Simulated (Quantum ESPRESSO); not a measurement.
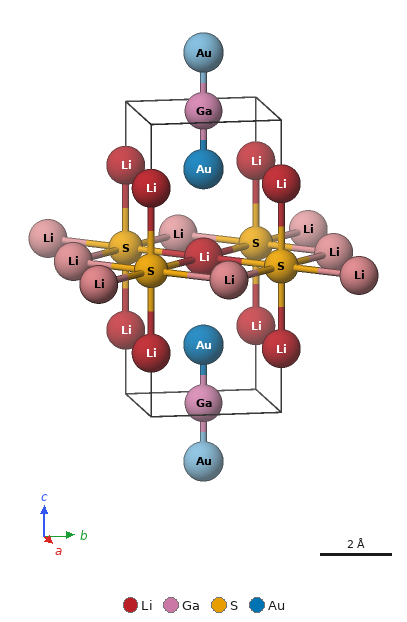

Fig. 1: The input geometry (ball-and-stick view of the cell of the calculation, seen slightly off an axis; neighbours outside the cell are drawn fainter). An atom can appear more than once, as a periodic image.

Run report: Li$_{3}$GaAu$_{2}$S, projected density-of-states run (part 1 of 2)

The run: projected density-of-states run of Li$_{3}$GaAu$_{2}$S (P4/mmm, 7 atoms in the cell). Method and program: Kohn-Sham DFT of a periodic cell, PBE with D3, PseudoDojo 0.4.1 SR PBEsol standard, no spin polarisation (Quantum ESPRESSO 7.5).

The structure was made by swapping elements on the sites of another compound; it need not be a known phase.

**The input**
```
&CONTROL
  calculation = 'scf'
  prefix = 'pwscf'
  outdir = './tmp'
  pseudo_dir = './pseudo'
  tprnfor = .true.
  tstress = .true.
  disk_io = 'low'
/
&SYSTEM
  ibrav = 0
  nat = 7
  ntyp = 4
  ecutwfc = 80
  nbnd = 44
  input_dft = 'pbe'
  occupations = 'smearing'
  smearing = 'fd'
  degauss = 0.00999582
  vdw_corr = 'grimme-d3'
  dftd3_version = 3
/
&ELECTRONS
  conv_thr = 1.4d-09
  electron_maxstep = 120
  mixing_beta = 0.5
/
ATOMIC_SPECIES
Li     6.9400 Li.upf
Ga    69.7230 Ga.upf
S     32.0600 S.upf
Au   196.9666 Au.upf
CELL_PARAMETERS angstrom
   3.7661953000    0.0000000000    0.0000000000
   0.0000000000    3.7661953000    0.0000000000
   0.0000000000    0.0000000000    8.4338756200
ATOMIC_POSITIONS crystal
Li     0.0000000000    0.0000000000    0.2178850000
Li     0.0000000000    0.0000000000    0.7821150000
Li     0.5000000000    0.5000000000    0.5000000000
Ga     0.5000000000    0.5000000000    0.0000000000
S      0.0000000000    0.0000000000    0.5000000000
Au     0.5000000000    0.5000000000    0.8005399700
Au     0.5000000000    0.5000000000    0.1994600300
K_POINTS automatic
7 7 3 0 0 0
```

**File nscf.in**
```
&CONTROL
  calculation = 'nscf'
  prefix = 'pwscf'
  outdir = './tmp'
  pseudo_dir = './pseudo'
  disk_io = 'low'
/
&SYSTEM
  ibrav = 0
  nat = 7
  ntyp = 4
  ecutwfc = 80
  nbnd = 44
  input_dft = 'pbe'
  occupations = 'tetrahedra_opt'
  vdw_corr = 'grimme-d3'
  dftd3_version = 3
/
&ELECTRONS
  conv_thr = 1d-08
  electron_maxstep = 120
  mixing_beta = 0.5
/
ATOMIC_SPECIES
Li     6.9400 Li.upf
Ga    69.7230 Ga.upf
S     32.0600 S.upf
Au   196.9666 Au.upf
CELL_PARAMETERS angstrom
   3.7661953000    0.0000000000    0.0000000000
   0.0000000000    3.7661953000    0.0000000000
   0.0000000000    0.0000000000    8.4338756200
ATOMIC_POSITIONS crystal
Li     0.0000000000    0.0000000000    0.2178850000
Li     0.0000000000    0.0000000000    0.7821150000
Li     0.5000000000    0.5000000000    0.5000000000
Ga     0.5000000000    0.5000000000    0.0000000000
S      0.0000000000    0.0000000000    0.5000000000
Au     0.5000000000    0.5000000000    0.8005399700
Au     0.5000000000    0.5000000000    0.1994600300
K_POINTS automatic
11 11 5 0 0 0
```

**File projwfc.in**
```
&PROJWFC
  prefix = 'pwscf'
  outdir = './tmp'
  filpdos = 'p'
  Emin = -6
  Emax = 19
  DeltaE = 0.05
/
```

Command:
```bash
OMP_NUM_THREADS=1 pw.x -in pw.in > pw.out
OMP_NUM_THREADS=1 pw.x -in nscf.in > nscf.out
OMP_NUM_THREADS=1 projwfc.x -in projwfc.in > projwfc.out
```

**Log**
```
This program is part of the open-source Quantum ESPRESSO suite
     for quantum simulation of materials; please cite
         "P. Giannozzi et al., J. Phys.:Condens. Matter 21 395502 (2009);
         "P. Giannozzi et al., J. Phys.:Condens. Matter 29 465901 (2017);
         "P. Giannozzi et al., J. Chem. Phys. 152 154105 (2020);
          URL
     in publications or presentations arising from this work. More details at

     IMPORTANT: XC functional enforced from input :
     Exchange-correlation= PBE
                           (   1   4   3   4   0   0   0)
     Any further DFT definition will be discarded
     Please, verify this is what you really want

     Message from routine setup:
     using ibrav=0 with symmetry is DISCOURAGED, use correct ibrav instead

     G-vector sticks info
     --------------------
     sticks:   dense  smooth     PW     G-vecs:    dense   smooth      PW
     Sum        1305    1305    357                78083    78083   11613

     Using Slab Decomposition

     bravais-lattice index     =            0
     lattice parameter (alat)  =       7.1171  a.u.
     unit-cell volume          =     807.2898 (a.u.)^3
     number of atoms/cell      =            7
     number of atomic types    =            4
     number of electrons       =        66.00
     number of Kohn-Sham states=           44
     kinetic-energy cutoff     =      80.0000  Ry
     charge density cutoff     =     320.0000  Ry
     scf convergence threshold =      1.4E-09
     mixing beta               =       0.5000
     number of iterations used =            8  plain     mixing
     Exchange-correlation= PBE
                           (   1   4   3   4   0   0   0)

     celldm(1)=   7.117078  celldm(2)=   0.000000  celldm(3)=   0.000000
     celldm(4)=   0.000000  celldm(5)=   0.000000  celldm(6)=   0.000000

     crystal axes: (cart. coord. in units of alat)
               a(1) = (   1.000000   0.000000   0.000000 )
               a(2) = (   0.000000   1.000000   0.000000 )
               a(3) = (   0.000000   0.000000   2.239362 )

     reciprocal axes: (cart. coord. in units 2 pi/alat)
               b(1) = (  1.000000  0.000000  0.000000 )
               b(2) = (  0.000000  1.000000  0.000000 )
               b(3) = (  0.000000  0.000000  0.446556 )

     PseudoPot. # 1 for Li read from file:
     Li.upf
     Pseudo is Norm-conserving, Zval =  3.0
     Generated using ONCVPSP code by D. R. Hamann
     Using radial grid of 1944 points,  4 beta functions with:
                l(1) =   0
                l(2) =   0
                l(3) =   1
                l(4) =   1

     PseudoPot. # 2 for Ga read from file:
     Ga.upf
     Pseudo is Norm-conserving + core correction, Zval = 13.0
     Generated using ONCVPSP code by D. R. Hamann
     Using radial grid of 1902 points,  6 beta functions with:
                l(1) =   0
                l(2) =   0
                l(3) =   1
                l(4) =   1
                l(5) =   2
                l(6) =   2

     PseudoPot. # 3 for S  read from file:
     S.upf
     Pseudo is Norm-conserving + core correction, Zval =  6.0
     Generated using ONCVPSP code by D. R. Hamann
     Using radial grid of 1146 points,  6 beta functions with:
                l(1) =   0
                l(2) =   0
                l(3) =   1
                l(4) =   1
                l(5) =   2
                l(6) =   2

     PseudoPot. # 4 for Au read from file:
     Au.upf
     Pseudo is Norm-conserving + core correction, Zval = 19.0
     Generated using ONCVPSP code by D. R. Hamann
     Using radial grid of 1340 points,  7 beta functions with:
                l(1) =   0
                l(2) =   0
                l(3) =   1
                l(4) =   1
                l(5) =   2
                l(6) =   2
                l(7) =   3

     atomic species   valence    mass     pseudopotential
     Li                3.00     6.94000     Li( 1.00)
     Ga               13.00    69.72300     Ga( 1.00)
     S                 6.00    32.06000     S ( 1.00)
     Au               19.00   196.96660     Au( 1.00)

     16 Sym. Ops., with inversion, found

   Cartesian axes

     site n.     atom                  positions (alat units)
         1        Li     tau(   1) = (   0.0000000   0.0000000   0.4879234  )
         2        Li     tau(   2) = (   0.0000000   0.0000000   1.7514388  )
         3        Li     tau(   3) = (   0.5000000   0.5000000   1.1196811  )
         4        Ga     tau(   4) = (   0.5000000   0.5000000   0.0000000  )
         5        S      tau(   5) = (   0.0000000   0.0000000   1.1196811  )
         6        Au     tau(   6) = (   0.5000000   0.5000000   1.7926990  )
         7        Au     tau(   7) = (   0.5000000   0.5000000   0.4466633  )

     --------------------------------------------
     DFT-D3 Dispersion Correction (3-body terms):
     --------------------------------------------
       Reference C6 values for interpolation:

         atom   Coordination number   C6
         Li         0.000          2326.89
         Li         0.987           170.64
         S          0.000           268.01
         S          0.995           261.99
         S          1.990           251.62
         Ga         0.000           967.50
         Ga         0.960           843.30
         Ga         1.931           515.75
         Ga         2.923           344.63
         Au         0.000           684.71
         Au         0.985           634.31

       Values used:

         atom   Coordination number  R0_AB[au]  C6      C8
         Li         7.223            3.303    170.64  12899.87
         Li         7.223            3.303    170.64  12899.87
         Li         7.098            3.303    170.64  12899.87
         Ga         4.959            3.740    344.63  38742.74
         S          5.727            3.128    251.62  12327.25
         Au         6.286            3.077    634.31  61970.00
         Au         6.286            3.077    634.31  61970.00

         Molecular C6 ( Ry / a.u.^6 ) =     14911.29

     number of k points=    20  Fermi-Dirac smearing, width (Ry)=  0.0100
                       cart. coord. in units 2pi/alat
        k(    1) = (   0.0000000   0.0000000   0.0000000), wk =   0.0136054
        k(    2) = (   0.0000000   0.0000000   0.1488519), wk =   0.0272109
        k(    3) = (   0.0000000   0.1428571   0.0000000), wk =   0.0544218
        k(    4) = (   0.0000000   0.1428571   0.1488519), wk =   0.1088435
        k(    5) = (   0.0000000   0.2857143   0.0000000), wk =   0.0544218
        k(    6) = (   0.0000000   0.2857143   0.1488519), wk =   0.1088435
        k(    7) = (   0.0000000   0.4285714   0.0000000), wk =   0.0544218
        k(    8) = (   0.0000000   0.4285714   0.1488519), wk =   0.1088435
        k(    9) = (   0.1428571   0.1428571   0.0000000), wk =   0.0544218
        k(   10) = (   0.1428571   0.1428571   0.1488519), wk =   0.1088435
        k(   11) = (   0.1428571   0.2857143   0.0000000), wk =   0.1088435
        k(   12) = (   0.1428571   0.2857143   0.1488519), wk =   0.2176871
        k(   13) = (   0.1428571   0.4285714   0.0000000), wk =   0.1088435
        k(   14) = (   0.1428571   0.4285714   0.1488519), wk =   0.2176871
        k(   15) = (   0.2857143   0.2857143   0.0000000), wk =   0.0544218
        k(   16) = (   0.2857143   0.2857143   0.1488519), wk =   0.1088435
        k(   17) = (   0.2857143   0.4285714   0.0000000), wk =   0.1088435
        k(   18) = (   0.2857143   0.4285714   0.1488519), wk =   0.2176871
        k(   19) = (   0.4285714   0.4285714   0.0000000), wk =   0.0544218
        k(   20) = (   0.4285714   0.4285714   0.1488519), wk =   0.1088435

     Dense  grid:    78083 G-vectors     FFT dimensions: (  45,  45,  96)

     Initial potential from superposition of free atoms

     starting charge      65.9831, renormalised to      66.0000
     Starting wfcs are   39 randomized atomic wfcs +    5 random wfcs

     Self-consistent Calculation

     iteration #  1     ecut=    80.00 Ry     beta= 0.50
     Davidson diagonalization with overlap
     ethr =  1.00E-02,  avg # of iterations =  6.7

     Threshold (ethr) on eigenvalues was too large:
     Diagonalizing with lowered threshold

     Davidson diagonalization with overlap
     ethr =  7.16E-04,  avg # of iterations =  1.9

     total energy              =    -807.69448537 Ry
     estimated scf accuracy    <       0.47825393 Ry

     iteration #  2     ecut=    80.00 Ry     beta= 0.50
     Davidson diagonalization with overlap
     ethr =  7.25E-04,  avg # of iterations =  4.2

     total energy              =    -807.66460178 Ry
     estimated scf accuracy    <       0.85465927 Ry

     iteration #  3     ecut=    80.00 Ry     beta= 0.50
     Davidson diagonalization with overlap
     ethr =  7.25E-04,  avg # of iterations =  2.6

     total energy              =    -807.85262226 Ry
     estimated scf accuracy    <       0.21386836 Ry

     iteration #  4     ecut=    80.00 Ry     beta= 0.50
     Davidson diagonalization with overlap
     ethr =  3.24E-04,  avg # of iterations =  1.3

     total energy              =    -807.86727413 Ry
     estimated scf accuracy    <       0.01755778 Ry

     iteration #  5     ecut=    80.00 Ry     beta= 0.50
     Davidson diagonalization with overlap
     ethr =  2.66E-05,  avg # of iterations =  5.0

     total energy              =    -807.86851217 Ry
     estimated scf accuracy    <       0.00147810 Ry

     iteration #  6     ecut=    80.00 Ry     beta= 0.50
     Davidson diagonalization with overlap
     ethr =  2.24E-06,  avg # of iterations =  6.6

     total energy              =    -807.86875372 Ry
     estimated scf accuracy    <       0.00009222 Ry

     iteration #  7     ecut=    80.00 Ry     beta= 0.50
     Davidson diagonalization with overlap
     ethr =  1.40E-07,  avg # of iterations =  2.0

     total energy              =    -807.86876286 Ry
     estimated scf accuracy    <       0.00000511 Ry

     iteration #  8     ecut=    80.00 Ry     beta= 0.50
     Davidson diagonalization with overlap
     ethr =  7.75E-09,  avg # of iterations =  2.0

     total energy              =    -807.86876387 Ry
     estimated scf accuracy    <       0.00000023 Ry

     iteration #  9     ecut=    80.00 Ry     beta= 0.50
     Davidson diagonalization with overlap
     ethr =  3.46E-10,  avg # of iterations =  2.8

     total energy              =    -807.86876389 Ry
     estimated scf accuracy    <       0.00000007 Ry

     iteration # 10     ecut=    80.00 Ry     beta= 0.50
     Davidson diagonalization with overlap
     ethr =  1.02E-10,  avg # of iterations =  2.0

     total energy              =    -807.86876390 Ry
     estimated scf accuracy    <          1.8E-09 Ry

     iteration # 11     ecut=    80.00 Ry     beta= 0.50
     Davidson diagonalization with overlap
     ethr =  2.68E-12,  avg # of iterations =  2.8

     End of self-consistent calculation

          k = 0.0000 0.0000 0.0000 (  9737 PWs)   bands (ev):

   -98.1319 -98.1163 -50.4898 -50.2810 -49.1841 -49.1841 -49.1761 -49.1761
   -36.7063 -36.7059 -36.6088 -10.2017  -9.1407  -9.1407  -7.4345  -7.4044
    -2.7146  -0.1732   2.2427   2.2772   2.2772   3.3339   3.5343   3.6222
     3.6450   4.1396   4.1396   4.2070   4.2365   7.0348   8.0249   8.0249
     8.5073  11.9906  11.9906  13.0577  13.8221  13.8221  14.6399  15.5727
    16.0718  16.4797  18.5349  18.5349

          k = 0.0000 0.0000 0.1489 (  9754 PWs)   bands (ev):
```

Run time: the Quantum ESPRESSO run behind this (7 atoms in its input) took 9.5 min on one thread of Intel Xeon Platinum 8259CL (Skylake/Cascade Lake). The host was shared with other jobs, which can slow a run.
